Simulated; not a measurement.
**BeS+ (doublet): wave-function methods side by side at distance S1–Be2 = 2.262 Å, cc-pVDZ**

How much of the correlation energy of BeS+ (doublet) does each wave-function method recover here?

Computed with an electronic-structure code, Gaussian basis. Level: cc-pVDZ, core rule «outside noble gas», up to 6 orbitals frozen.

Plan: UHF; CCSD(T) on ROHF; CCSD(T) on UHF; BCCD(T) on ROHF; CISD; CCSDT(Q) on ROHF; CCSDT(Q) on UHF; CASSCF and MRCISD+Q, 3 electrons in 3 orbitals; CASSCF and NEVPT2, 3 electrons in 3 orbitals; Full CI.

39 further runs of the same task are left out: 22 for a known fault of the program, 12 that didn't finish, 5 set aside as unsound or not needed.

## Step 1: The geometry

The geometry derives from a PBE0/def2-TZVP stationary point (not a proven minimum). One bond is set to the value named and the two fragments are kept rigid.

2 atoms, charge 1, spin multiplicity 2.

Atoms are counted from 1 here; the program's logs count them from 0.

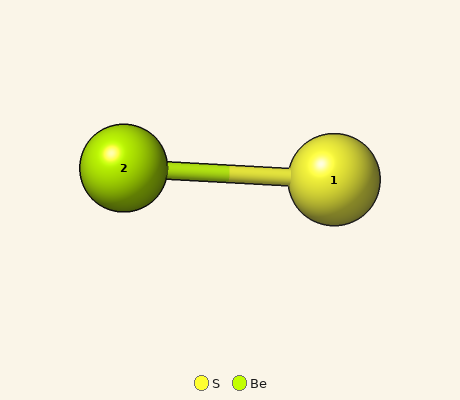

The structure; sulfur yellow, beryllium green; atoms are numbered from 1 in the order of the file.

In the tables R marks a restricted open-shell determinant and U an unrestricted one; 'pair' is the active space of 3 electrons in 3 orbitals; energies count from the table's Hartree-Fock row.

## Step 2: UHF

in.yaml

```yaml
crystal:
  periodic: [false, false, false]
  atoms:
    - {symbol: S, position_ang: [0.000000, 0.000000, 0.000000]}
    - {symbol: Be, position_ang: [0.000000, 0.000000, 2.262000]}
basis:
  gaussian: {orbitals: cc-pVDZ}
total_charge: 1
magnetization: {spin_polarized: true, initial_magnetization: 1}
hamiltonian: {xc: hf}
output: {orbitals: {seedname: orbitals}}
```

Run with:

```
dft run in.yaml --threads 1 --pin off --events-out ev --progress --plain --max-ram 2393MiB
```

The log of the run:

```text
Functional definition: HF
  name "HF"
  cite "Fock, Z. Phys. 61, 126 (1930) doi:10.1007/BF01340294"
  parent pbe
  exchange = exact_x
  correlation = 0
322 factors; integrals over basis functions are off by at most 1.0e-3 eV
mean field evaluation 1: about -11203.6234 eV, gradient 1.6e1 eV
mean field evaluation 2: about -11203.6526 eV, gradient 1.6e1 eV
mean field evaluation 4: about -11205.8658 eV, gradient 1.1e0 eV
mean field evaluation 8: about -11205.8968 eV, gradient 2.5e-1 eV
mean field evaluation 16: about -11205.9406 eV, gradient 1.1e-1 eV
mean field evaluation 32: about -11205.9508 eV, gradient 6.4e-1 eV
mean field evaluation 64: about -11205.9375 eV, gradient 7.3e-1 eV
mean field evaluation 96: about -11205.2032 eV, gradient 8.0e0 eV
mean field evaluation 128: about -11205.8883 eV, gradient 4.3e-1 eV
mean field -11206.32646538 eV, -411.8249016816 hartree, gradient 1.5e-5 eV, S^2 1.761609; 4 other end points of the search recorded, 0 dependent functions left out
reference -11206.32646538 eV, -411.8249016816 hartree; 10, 9 occupied and 22, 23 virtual orbitals, 322 factors
Total energy: -11206.32646538 eV, -411.8249016816 hartree
```

It took 0.39 s on 1 thread of Arm Neoverse V2, shared host.

From the report: ⟨S²⟩ of the determinant 1.762 (pure doublet: 0.75). The determinant is far from a pure spin state, so its energy mixes those of several spin states (harmless only where they are near-degenerate, as at dissociation).

## Step 3: CCSD(T) on ROHF

in.yaml

```yaml
crystal:
  periodic: [false, false, false]
  atoms:
    - {symbol: S, position_ang: [0.000000, 0.000000, 0.000000]}
    - {symbol: Be, position_ang: [0.000000, 0.000000, 2.262000]}
basis:
  gaussian: {orbitals: cc-pVDZ}
total_charge: 1
magnetization: {spin_polarized: false, initial_magnetization: 1}
correlation: {method: ccsd_t, electrons: outside_noble_gas}
```

Launched as before.

The log of the run, cut to the lines that bear on the results:

```text
Functional definition: HF
  name "HF"
  cite "Fock, Z. Phys. 61, 126 (1930) doi:10.1007/BF01340294"
  parent pbe
[...]
322 factors; integrals over basis functions are off by at most 1.0e-3 eV
[...]
mean field -11205.76934383 eV, -411.8044278424 hartree, gradient 3.1e-6 eV, S^2 0.750000; 7 other end points of the search recorded, 0 dependent functions left out
[...]
determinant -11205.76934383 eV, -411.8044278424 hartree, with singles and doubles -11209.86948610 eV, -411.9551052918 hartree
determinant -11204.04966662 eV, -411.7412308708 hartree, with singles and doubles -11207.76316268 eV, -411.8776993337 hartree
determinant -11203.13287481 eV, -411.7075393930 hartree, with singles and doubles -11207.29705666 eV, -411.8605702536 hartree
unrestricted determinant -11206.32646538 eV, -411.8249016816 hartree, S^2 1.7616
6 core orbitals not correlated: weight in the atoms' cores, before any rotation towards them, 1.000 or more for the frozen orbitals, at most 0.000 for the correlated occupied ones
reference -11205.76934383 eV, -411.8044278424 hartree; 4, 3 occupied and 22, 23 virtual orbitals, 322 factors
second order -3.42351918 eV of doubles, -0.07278317 eV of singles
cycle   1  -4.08447358 eV  change   -3.9e-2 eV  update   2.3e-2
[...]
cycle  12  -4.09984115 eV  change   -3.0e-6 eV  update   6.6e-6
perturbative correction -0.16084984 eV, -0.0059111227 hartree
Total energy: -11210.03003482 eV, -411.9610053484 hartree
```

Wall time 1.4 s (1 thread of Arm Neoverse V2, shared host).

From the report: correlation -4.2607 eV; T1 0.038; largest double amplitude 0.09.

## Step 4: CCSD(T) on UHF

Edit in.yaml of step 3 so:

```diff
@@ -8,3 +8,3 @@
 total_charge: 1
-magnetization: {spin_polarized: false, initial_magnetization: 1}
+magnetization: {spin_polarized: true, initial_magnetization: 1}
 correlation: {method: ccsd_t, electrons: outside_noble_gas}
```

Same command.

The log of the run, cut to the lines that bear on the results:

```text
Functional definition: HF
  name "HF"
  cite "Fock, Z. Phys. 61, 126 (1930) doi:10.1007/BF01340294"
  parent pbe
[...]
322 factors; integrals over basis functions are off by at most 1.0e-3 eV
[...]
mean field -11206.32646538 eV, -411.8249016816 hartree, gradient 3.4e-6 eV, S^2 1.761609; 16 other end points of the search recorded, 0 dependent functions left out
determinant -11206.32646538 eV, -411.8249016816 hartree, with singles and doubles -11209.38397711 eV, -411.9372631655 hartree
determinant -11205.94430991 eV, -411.8108577274 hartree, with singles and doubles -11209.86478239 eV, -411.9549324335 hartree
determinant -11205.80762740 eV, -411.8058347378 hartree, with singles and doubles -11208.94721686 eV, -411.9212125222 hartree
determinant -11204.15089553 eV, -411.7449509646 hartree, with singles and doubles -11207.20562549 eV, -411.8572102198 hartree
[...]
determinant -11203.19709583 eV, -411.7098994722 hartree, with singles and doubles -11207.03874453 eV, -411.8510774579 hartree
determinant -11202.86470514 eV, -411.6976843395 hartree, with singles and doubles -11206.05923735 eV, -411.8150812327 hartree
determinant -11206.32646538 eV, -411.8249016816 hartree, with singles and doubles -11209.39659990 eV, -411.9377270445 hartree
determinant -11205.94430991 eV, -411.8108577274 hartree, with singles and doubles -11209.87523663 eV, -411.9553166198 hartree
6 core orbitals not correlated: weight in the atoms' cores, before any rotation towards them, 1.000 or more for the frozen orbitals, at most 0.000 for the correlated occupied ones
reference -11205.94430991 eV, -411.8108577274 hartree; 4, 3 occupied and 22, 23 virtual orbitals, 322 factors
second order -3.17093047 eV of doubles, -0.00000000 eV of singles
cycle   1  -3.93092811 eV  change   -1.4e-6 eV  update   2.3e-6
perturbative correction -0.14534526 eV, -0.0053413396 hartree
Total energy: -11210.02058328 eV, -411.9606580107 hartree
```

It took 2.5 s on 1 thread of Arm Neoverse V2, shared host.

From the report: ⟨S²⟩ of the determinant 0.998 (pure doublet: 0.75); correlation -4.0763 eV; T1 0.067; largest double amplitude 0.10.

## Step 5: BCCD(T) on ROHF

Edit in.yaml of step 4 so:

```diff
@@ -8,3 +8,3 @@
 total_charge: 1
-magnetization: {spin_polarized: true, initial_magnetization: 1}
-correlation: {method: ccsd_t, electrons: outside_noble_gas}
+magnetization: {spin_polarized: false, initial_magnetization: 1}
+correlation: {method: bccd_t, electrons: outside_noble_gas}
```

The command is unchanged.

The log of the run, cut to the lines that bear on the results:

```text
Functional definition: HF
  name "HF"
  cite "Fock, Z. Phys. 61, 126 (1930) doi:10.1007/BF01340294"
  parent pbe
[...]
322 factors; integrals over basis functions are off by at most 1.0e-3 eV
[...]
mean field -11205.76934383 eV, -411.8044278424 hartree, gradient 3.1e-6 eV, S^2 0.750000; 7 other end points of the search recorded, 0 dependent functions left out
[...]
determinant -11205.76934383 eV, -411.8044278424 hartree, with singles and doubles -11209.86948610 eV, -411.9551052918 hartree
determinant -11204.04966662 eV, -411.7412308708 hartree, with singles and doubles -11207.76316268 eV, -411.8776993337 hartree
determinant -11203.13287481 eV, -411.7075393930 hartree, with singles and doubles -11207.29705666 eV, -411.8605702536 hartree
unrestricted determinant -11206.32646538 eV, -411.8249016816 hartree, S^2 1.7616
6 core orbitals not correlated: weight in the atoms' cores, before any rotation towards them, 1.000 or more for the frozen orbitals, at most 0.000 for the correlated occupied ones
reference -11205.76934383 eV, -411.8044278424 hartree; 4, 3 occupied and 22, 23 virtual orbitals, 322 factors
second order -3.42351918 eV of doubles, -0.07278317 eV of singles
cycle   1  -4.07290985 eV  change   -2.7e-2 eV  update   2.4e-2
[...]
cycle  13  -4.08119661 eV  change    1.7e-7 eV  update   6.3e-6
perturbative correction -0.17497704 eV, -0.0064302877 hartree
Total energy: -11210.02551748 eV, -411.9608393393 hartree
```

Wall time 1.6 s (1 thread of Arm Neoverse V2, shared host).

From the report: correlation -4.2562 eV; largest double amplitude 0.09.

## Step 6: CISD

Edit in.yaml of step 5 so:

```diff
@@ -9,2 +9,2 @@
 magnetization: {spin_polarized: false, initial_magnetization: 1}
-correlation: {method: bccd_t, electrons: outside_noble_gas}
+correlation: {active_space: {ras: {orbitals: [3, 1, 22], electrons: 7, max_holes: 2, max_particles: 2}, fixed_orbitals: true}}
```

The command is unchanged.

The log of the run:

```text
Functional definition: HF
  name "HF"
  cite "Fock, Z. Phys. 61, 126 (1930) doi:10.1007/BF01340294"
  parent pbe
  exchange = exact_x
  correlation = 0
322 factors; integrals over basis functions are off by at most 1.0e-3 eV
mean field evaluation 1: about -11203.6585 eV, gradient 2.1e1 eV
mean field evaluation 2: about -11203.6852 eV, gradient 2.1e1 eV
mean field evaluation 4: about -11205.2758 eV, gradient 8.6e0 eV
mean field evaluation 8: about -11205.7624 eV, gradient 4.3e-1 eV
mean field evaluation 16: about -11205.7693 eV, gradient 2.4e-6 eV
mean field evaluation 32: about -11204.0493 eV, gradient 3.0e-1 eV
mean field evaluation 64: about -11205.7644 eV, gradient 3.5e-1 eV
mean field -11205.76934383 eV, -411.8044278424 hartree, gradient 3.1e-6 eV, S^2 0.750000; 6 other end points of the search recorded, 0 dependent functions left out
reference -11205.76934383 eV, -411.8044278424 hartree; 10, 9 occupied and 22, 23 virtual orbitals, 322 factors
state -11209.66900913 eV, -411.9477378989 hartree
Total energy: -11209.66900913 eV, -411.9477378989 hartree
```

Run time: 0.84 s. Hardware: 1 thread of Arm Neoverse V2, shared host.

From the report: 3,204 determinants.

## Step 7: CCSDT(Q) on ROHF

Edit in.yaml of step 6 so:

```diff
@@ -9,2 +9,2 @@
 magnetization: {spin_polarized: false, initial_magnetization: 1}
-correlation: {active_space: {ras: {orbitals: [3, 1, 22], electrons: 7, max_holes: 2, max_particles: 2}, fixed_orbitals: true}}
+correlation: {method: ccsdt_q, electrons: outside_noble_gas}
```

The command is unchanged.

The log of the run, cut to the lines that bear on the results:

```text
Functional definition: HF
  name "HF"
  cite "Fock, Z. Phys. 61, 126 (1930) doi:10.1007/BF01340294"
  parent pbe
[...]
581 factors; integrals over basis functions are off by at most 1.6e-7 eV
[...]
mean field -11205.76935137 eV, -411.8044281196 hartree, gradient 3.1e-6 eV, S^2 0.750000; 7 other end points of the search recorded, 0 dependent functions left out
[...]
determinant -11205.76935137 eV, -411.8044281196 hartree, with singles and doubles -11209.86951937 eV, -411.9551065145 hartree
determinant -11204.04970060 eV, -411.7412321195 hartree, with singles and doubles -11207.76321775 eV, -411.8777013577 hartree
determinant -11203.13290075 eV, -411.7075403464 hartree, with singles and doubles -11207.29710014 eV, -411.8605718512 hartree
unrestricted determinant -11206.32650884 eV, -411.8249032789 hartree, S^2 1.7616
6 core orbitals not correlated: weight in the atoms' cores, before any rotation towards them, 1.000 or more for the frozen orbitals, at most 0.000 for the correlated occupied ones
reference -11205.76935137 eV, -411.8044281196 hartree; 4, 3 occupied and 22, 23 virtual orbitals, 581 factors
second order -3.42355167 eV of doubles, -0.07278313 eV of singles
cycle   1  -3.88072896 eV  change   -3.8e-1 eV  update   8.7e-2
[...]
cycle  27  -4.29580227 eV  change   -1.5e-7 eV  update   6.0e-7
perturbative correction -0.01344911 eV, -0.0004942455 hartree
Total energy: -11210.07860274 eV, -411.9627901866 hartree
```

Run time: 6 s. Hardware: 1 thread of Arm Neoverse V2, shared host.

From the report: correlation -4.3093 eV; T1 0.041; largest double amplitude 0.11.

(Part 1 of 2 ends here.)
